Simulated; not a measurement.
# Sc: a listed cell, distorted in several ways

How do energy, forces, pressure and gap of Sc change under moves of single atoms, swapped elements, distortions that keep the symmetry? Each case is one self-consistent run.

Computed with an electronic-structure code (DFT PBE, scalar-relativistic, plane waves, PAW, unless a step's input says otherwise).

1 further run of the same task is left out (set aside as unsound or not needed).

## (1) The starting structure

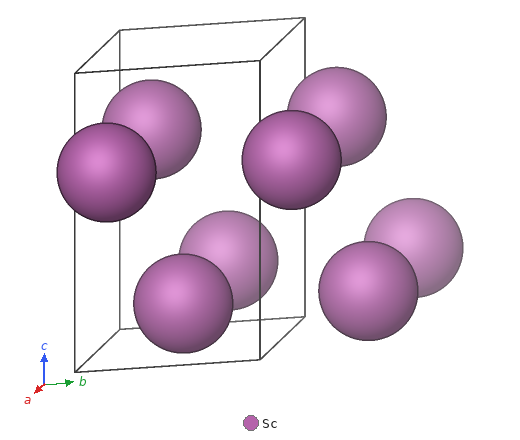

Start, viewed slightly off an axis; scandium pink. 2×2×1 cells are drawn.

Structure file:

```
Sc
1.0
     3.30880    0.00000    0.00000
    -1.65440    2.86550    0.00000
     0.00000    0.00000    5.26800
Sc
2
Direct
  0.33333 0.66667 0.25000
  0.66667 0.33333 0.75000
```

The structure comes from the Crystallography Open Database.

## (2) A single atom displaced

Against the listed cell: atom 1 (Sc) moved by 0.04 Å.

input.yaml

```yaml
crystal:
  lattice:
    - [3.3087978973, 0.0, 0.0]
    - [-1.6543989486, 2.865503035, 0.0]
    - [0.0, 0.0, 5.268]
  atoms:
    - { symbol: Sc, position: [0.3469334387, 0.6666666667, 0.25] }
    - { symbol: Sc, position: [0.6666666667, 0.3333333333, 0.75] }
basis:
  ecutwfc: 420
kpoints:
  mp_grid: { grid: [12, 12, 8] }
hamiltonian:
  xc: pbe
scf:
  occupations: { method: gaussian, width: 0.1 }
output:
  forces: true
  stress: true
  eigenvalues: true
```

Command:

```
dft run input.yaml --threads 1 --pin off --max-ram 1331MiB --backend cpu --events-out ev --progress --plain --runs-dir out
```

Output (excerpt; [...] marks lines left out):

```text
Warning: RAYON_NUM_THREADS=1 ignored (pool sized by the plan → 1); use --threads N
[...]
Pseudopotentials: kind: paw
Pseudopotential: Sc, paw, valence charge 11, recommended cutoff 420 eV (normal), Sc.paw
Functional definition: PBE
[...]
Crystal: 2 atoms, lattice volume = 49.948 Å³
Basis set: ecut = 420 eV, 977 PW (Γ), exchange–correlation on 48×48×72 points (8 copies of the dense FFT grid, shifted against one another)
Bands: 15, of which v1, the nominal top of the filled ones, is band 11 counted from 1 (10 counted from 0)
Symmetry: 4 space group operations
Space group: P21/m (ITA 11), of the structure as read, at distance tolerance 3.7e-5 Å
k-points: 370 of 1152
[...]
SCF iter   1: F=—  HF=-4271.622285 eV  |F-HF|=—  |Δ(HF+E_count)|=         —  Δρ=1.95e-3  dr2=1.82e-3  ethr=1.77e-3  ⟨swp⟩=3.1  Hψ=23051  notcnv=0
[...]
SCF iter   6: F=-4271.621603 eV  HF=-4271.621603 eV  |F-HF|=2.82e-11  |Δ(HF+E_count)|=   4.35e-9  Δρ=8.07e-7  dr2=2.37e-10  ethr=2.40e-11  ⟨swp⟩=1.1  Hψ=17049  notcnv=0
[...]
SCF converged after 6 iterations
Free energy (F): -4271.621603 eV
[...]
E sigma→0 (E₀):  -4271.610907 eV
Entropy (-TS):   -0.021392 eV (-10.696 meV/atom)
Fermi energy:    9.110394 eV
[...]
--- Forces (eV/Å), atoms counted from 1 ---
  atom   1  Sc    -0.05972558     0.00128799     0.00000000
  atom   2  Sc     0.05972558    -0.00128799     0.00000000
[...]
--- Stress (GPa, compression-positive) ---
       -0.122672      -0.208492       0.000000
       -0.208492      -0.115267       0.000000
        0.000000       0.000000      -1.810141
  P = ⅓ Tr σ = -0.6827 GPa (-6.827 kbar)
--- Band table (eV; the first three rows and the last of 370) ---
  k-point 0: bands = ["-40.3443", "-40.2826", "-19.1479", "-18.8270", "-18.8201", "-18.7687", "-18.7648", "-18.7499", "4.0080", "7.4548", "9.5329", "10.6904", "10.7186", "10.8125", "11.0946"]
[...]
```

Wall time 37 s (1 thread of an x86-64 CPU, shared host); peak memory 0.51 GiB.

## (3) Substitution of an element, cell strained: Sc → B, first probe

The change: B takes all sites of Sc, and lengths are scaled by 0.696 as a first guess of the size; strain xx, yy, zz, yz, xz, xy = +0.9, +0.9, -0.6, +0.0, +0.0, +0.0 %.

input.yaml

```yaml
crystal:
  lattice:
    - [2.3259812202, 0.0, 0.0]
    - [-1.1629906101, 2.0143588254, 0.0]
    - [0.0, 0.0, 3.6482037888]
  atoms:
    - { symbol: B, position: [0.3333333333, 0.6666666667, 0.25] }
    - { symbol: B, position: [0.6666666667, 0.3333333333, 0.75] }
basis:
  ecutwfc: 420
kpoints:
  mp_grid: { grid: [9, 9, 6] }
hamiltonian:
  xc: pbe
scf:
  occupations: { method: gaussian, width: 0.1 }
output:
  forces: true
  stress: true
  eigenvalues: true
```

Command:

```
dft run input.yaml --threads 1 --pin off --max-ram 1331MiB --backend cpu --events-out ev --progress --plain --runs-dir out
```

Output (excerpt; [...] marks lines left out):

```text
Warning: RAYON_NUM_THREADS=1 ignored (pool sized by the plan → 1); use --threads N
[...]
[... 1 set-up line as earlier in the session ...]
Pseudopotential: B, paw, valence charge 3, recommended cutoff 420 eV (normal), B.paw
[... 1 set-up line as earlier in the session ...]
[...]
Crystal: 2 atoms, lattice volume = 17.093 Å³
Basis set: ecut = 420 eV, 313 PW (Γ), exchange–correlation on 32×32×50 points (8 copies of the dense FFT grid, shifted against one another)
Bands: 7, of which v1, the nominal top of the filled ones, is band 3 counted from 1 (2 counted from 0)
Symmetry: 24 space group operations
Space group: P63/mmc (ITA 194), of the structure as read, at distance tolerance 2.6e-5 Å
k-points: 48 of 486
[...]
SCF iter   1: F=—  HF=-307.797287 eV  |F-HF|=—  |Δ(HF+E_count)|=         —  Δρ=3.93e-3  dr2=2.02e-3  ethr=1.77e-3  ⟨swp⟩=4.3  Hψ=2251  notcnv=0
[...]
SCF iter   6: F=-307.796689 eV  HF=-307.796689 eV  |F-HF|=6.25e-13  |Δ(HF+E_count)|=  8.19e-11  Δρ=2.52e-7  dr2=7.39e-12  ethr=4.34e-12  ⟨swp⟩=1.5  Hψ=1025  notcnv=0
[...]
SCF converged after 6 iterations
Free energy (F): -307.796689 eV
[...]
E sigma→0 (E₀):  -307.795212 eV
Entropy (-TS):   -0.002954 eV (-1.477 meV/atom)
Fermi energy:    8.745640 eV
[...]
--- Forces (eV/Å), atoms counted from 1 ---
  atom   1  B      0.00000000     0.00000000     0.00000000
  atom   2  B      0.00000000     0.00000000     0.00000000
[...]
--- Stress (GPa, compression-positive) ---
      -36.946214      -0.000000       0.000000
       -0.000000     -36.946214       0.000000
        0.000000       0.000000     -46.789932
  P = ⅓ Tr σ = -40.2275 GPa (-402.275 kbar)
--- Band table (eV; the first three rows and the last of 48) ---
  k-point 0: bands = ["-6.0180", "2.2980", "4.5642", "17.7240", "17.7240", "19.9594", "19.9594"]
[...]
```

Wall time 3.2 s (1 thread of an x86-64 CPU, shared host); peak memory 0.27 GiB.

## (4) One element swapped, cell strained: Sc → B

input.yaml: that of step 3 with these lines changed.

```diff
@@ -11,3 +11,3 @@
 kpoints:
-  mp_grid: { grid: [9, 9, 6] }
+  mp_grid: { grid: [21, 21, 12] }
 hamiltonian:
@@ -20 +20,2 @@
   eigenvalues: true
+  populations: true
```

Command:

```
dft run input.yaml --threads 1 --pin off --max-ram 1331MiB --backend cpu --events-out ev --progress --plain --runs-dir out
```

Output (excerpt; [...] marks lines left out):

```text
Warning: RAYON_NUM_THREADS=1 ignored (pool sized by the plan → 1); use --threads N
[...]
[... 3 set-up lines as earlier in the session ...]
[...]
Crystal: 2 atoms, lattice volume = 17.093 Å³
Basis set: ecut = 420 eV, 313 PW (Γ), exchange–correlation on 32×32×50 points (8 copies of the dense FFT grid, shifted against one another)
Bands: 7, of which v1, the nominal top of the filled ones, is band 3 counted from 1 (2 counted from 0)
[... 2 set-up lines as earlier in the session ...]
k-points: 336 of 5292
[...]
SCF iter   1: F=—  HF=-307.807370 eV  |F-HF|=—  |Δ(HF+E_count)|=         —  Δρ=4.39e-3  dr2=2.43e-3  ethr=1.77e-3  ⟨swp⟩=4.1  Hψ=15794  notcnv=0
[...]
SCF converged after 6 iterations
Free energy (F): -307.806695 eV
[...]
E sigma→0 (E₀):  -307.804837 eV
Entropy (-TS):   -0.003717 eV (-1.859 meV/atom)
Fermi energy:    8.890022 eV
[...]
--- Forces (eV/Å), atoms counted from 1 ---
  atom   1  B     -0.00000000     0.00000000     0.00000000
  atom   2  B      0.00000000    -0.00000000     0.00000000
[...]
--- Stress (GPa, compression-positive) ---
      -39.734654       0.000000       0.000000
        0.000000     -39.734654       0.000000
        0.000000       0.000000     -43.322823
  P = ⅓ Tr σ = -40.9307 GPa (-409.307 kbar)
--- Band table (eV; the first three rows and the last of 336) ---
  k-point 0: bands = ["-6.0178", "2.2986", "4.5634", "17.7245", "17.7245", "19.9595", "19.9595"]
[...]
--- Löwdin populations: 2 sites ---
  site symbol       q [e]
     0      B      2.9827
     1      B      2.9827
  spilling = 0.005776 (of n_electrons = 6.000000)
```

It took 19 s on 1 thread of an x86-64 CPU, shared host; peak memory 0.33 GiB.

By site:

| atom | Löwdin electrons |
| --- | --- |
| B1 | 2.98 |
| B2 | 2.98 |

## (5) Changed: xc r2scan

input.yaml: that of step 4 with these lines changed.

```diff
@@ -13,3 +13,3 @@
 hamiltonian:
-  xc: pbe
+  xc: r2scan
 scf:
@@ -18,4 +18,3 @@
   forces: true
+  eigenvalues: true
   stress: true
-  eigenvalues: true
-  populations: true
```

Command:

```
dft run input.yaml --threads 1 --pin off --max-ram 1331MiB --backend cpu --events-out ev --progress --plain --runs-dir out
```

Output (excerpt; [...] marks lines left out):

```text
Warning: basis.ecutwfc = 420 eV is below the records' recommended 500 eV, and the density's cutoff is lower with it unless basis.ecutrho_ratio is high enough to keep the records' density cutoff: compare with a run at a higher cutoff
Warning: RAYON_NUM_THREADS=1 ignored (pool sized by the plan → 1); use --threads N
[...]
[... 1 set-up line as earlier in the session ...]
Pseudopotential: B, paw, valence charge 3, recommended cutoff 500 eV (meta_gga), B.paw
Functional definition: r2SCAN
[...]
Crystal: 2 atoms, lattice volume = 17.093 Å³
Basis set: ecut = 420 eV, 313 PW (Γ), exchange–correlation on 64×64×100 points (64 copies of the dense FFT grid, shifted against one another)
Bands: 7, of which v1, the nominal top of the filled ones, is band 3 counted from 1 (2 counted from 0)
[... 2 set-up lines as earlier in the session ...]
k-points: 336 of 5292
[...]
SCF iter   1: F=—  HF=-308.756097 eV  |F-HF|=—  |Δ(HF+E_count)|=         —  Δρ=7.27e-3  dr2=6.20e-3  dr2_τ=4.15e-2  ethr=1.77e-3  ⟨swp⟩=4.5  Hψ=16419  notcnv=0
[...]
SCF iter   6: F=-308.776380 eV  HF=-308.776380 eV  |F-HF|=7.11e-9  |Δ(HF+E_count)|=   2.96e-7  Δρ=4.16e-6  dr2=1.62e-9  dr2_τ=3.73e-11  ethr=8.81e-10  ⟨swp⟩=2.9  Hψ=8796  notcnv=0
[...]
SCF converged after 6 iterations
Free energy (F): -308.776380 eV
[...]
E sigma→0 (E₀):  -308.774629 eV
Entropy (-TS):   -0.003501 eV (-1.751 meV/atom)
Fermi energy:    9.014047 eV
[...]
--- Forces (eV/Å), atoms counted from 1 ---
  atom   1  B      0.00000000     0.00000000     0.00000000
  atom   2  B     -0.00000000    -0.00000000     0.00000000
[...]
--- Stress (GPa, compression-positive) ---
      -41.026282       0.000000       0.000000
       -0.000000     -41.026282       0.000000
        0.000000       0.000000     -44.348700
  P = ⅓ Tr σ = -42.1338 GPa (-421.338 kbar)
--- Band table (eV; the first three rows and the last of 336) ---
  k-point 0: bands = ["-7.0405", "1.9626", "4.2698", "18.7723", "18.7723", "21.2004", "21.2004"]
[...]
```

Run time: 15 s. Hardware: 1 thread of an x86-64 CPU, shared host; peak memory 0.36 GiB.

| run | ending | energy change | pressure (GPa) | gap (eV) | force (eV/Å) | cycles | time |
| --- | --- | --- | --- | --- | --- | --- | --- |
| step 4 | converged | - | -40.9 | 0.00 | 0.00 | 6 | 19 s |
| variant | converged | not comparable | -42.1 | 0.00 | 0.00 | 6 | 15 s |

After a change of functional the difference of the totals has no physical meaning; the pressure goes from -40.9 to -42.1 GPa. The cutoff is under what these potentials recommend, as the log warns, so basis error is mixed in.

## (6) A distortion that keeps the symmetry

What differs from the listed cell: strain xx, yy, zz, yz, xz, xy = -2.5, -2.5, +6.5, +0.0, +0.0, +0.0 %.

input.yaml

```yaml
crystal:
  lattice:
    - [3.2263095657, 0.0, 0.0]
    - [-1.6131547828, 2.7940660443, 0.0]
    - [0.0, 0.0, 5.61078876]
  atoms:
    - { symbol: Sc, position: [0.3333333333, 0.6666666667, 0.25] }
    - { symbol: Sc, position: [0.6666666667, 0.3333333333, 0.75] }
basis:
  ecutwfc: 420
kpoints:
  mp_grid: { grid: [15, 15, 8] }
hamiltonian:
  xc: pbe
scf:
  occupations: { method: gaussian, width: 0.1 }
output:
  forces: true
  stress: true
  eigenvalues: true
```

Command:

```
dft run input.yaml --threads 1 --pin off --max-ram 1331MiB --backend cpu --events-out ev --progress --plain --runs-dir out
```

Output (excerpt; [...] marks lines left out):

```text
Warning: RAYON_NUM_THREADS=1 ignored (pool sized by the plan → 1); use --threads N
[...]
[... 3 set-up lines as earlier in the session ...]
[...]
Crystal: 2 atoms, lattice volume = 50.579 Å³
Basis set: ecut = 420 eV, 991 PW (Γ), exchange–correlation on 48×48×80 points (8 copies of the dense FFT grid, shifted against one another)
Bands: 15, of which v1, the nominal top of the filled ones, is band 11 counted from 1 (10 counted from 0)
[... 1 set-up line as earlier in the session ...]
Space group: P63/mmc (ITA 194), of the structure as read, at distance tolerance 3.7e-5 Å
k-points: 135 of 1800
[...]
SCF iter   1: F=—  HF=-4271.537129 eV  |F-HF|=—  |Δ(HF+E_count)|=         —  Δρ=2.11e-3  dr2=2.42e-3  ethr=1.77e-3  ⟨swp⟩=3.2  Hψ=8348  notcnv=0
[...]
SCF iter   6: F=-4271.536328 eV  HF=-4271.536328 eV  |F-HF|=3.16e-10  |Δ(HF+E_count)|=   1.18e-8  Δρ=1.16e-6  dr2=4.13e-10  ethr=6.28e-11  ⟨swp⟩=1.5  Hψ=6163  notcnv=0
[...]
SCF converged after 6 iterations
Free energy (F): -4271.536328 eV
[...]
E sigma→0 (E₀):  -4271.523955 eV
Entropy (-TS):   -0.024746 eV (-12.373 meV/atom)
Fermi energy:    8.981778 eV
[...]
--- Forces (eV/Å), atoms counted from 1 ---
  atom   1  Sc     0.00000000    -0.00000000     0.00000000
  atom   2  Sc     0.00000000     0.00000000     0.00000000
[...]
--- Stress (GPa, compression-positive) ---
        1.480994      -0.000000       0.000000
       -0.000000       1.480994       0.000000
        0.000000       0.000000      -5.812290
  P = ⅓ Tr σ = -0.9501 GPa (-9.501 kbar)
--- Band table (eV; the first three rows and the last of 135) ---
  k-point 0: bands = ["-40.5265", "-40.4866", "-19.2740", "-18.9698", "-18.9698", "-18.9691", "-18.9368", "-18.9368", "3.8935", "7.1205", "8.8282", "10.2006", "10.6053", "10.6053", "10.8932"]
[...]
```

Run time: 16 s. Hardware: 1 thread of an x86-64 CPU, shared host; peak memory 0.39 GiB.

[end of part 1 of 2]
